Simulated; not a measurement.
# Which axis? Three views of LaH₃O₃

LaH₃O₃, hexagonal, space group P6₃/m (No. 176), with a = 6.500 Å and c = 3.829 Å. Cell and atoms were relaxed with r²SCAN with rVV10 dispersion.

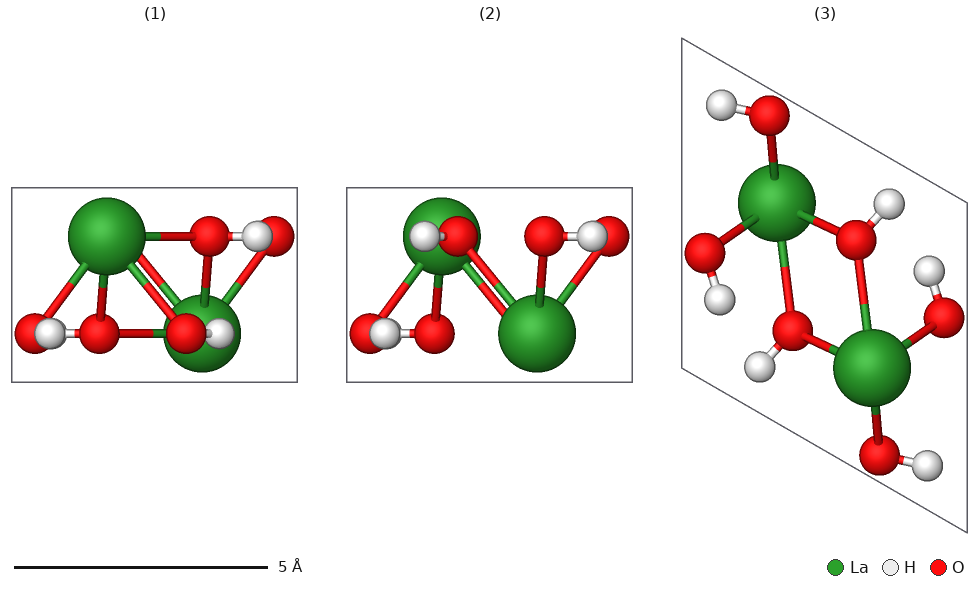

## Read from the plot

1. Which panel looks down c?

## Answers

1. Panel (3). Down c the outline of a hexagonal cell is a rhombus with angles of 60° and 120°, 6.50 Å on a side. The other two show rectangles of 5.63 by 3.83 Å, since a and b make an angle of 120° and so one of them is seen foreshortened.

Run time: 1.8 min on 8 threads of Arm Neoverse V2, shared host (cell relaxation, r2SCAN+rVV10, LaH3O3, 14 atoms, k-mesh 6×6×6, cutoff 500 eV).
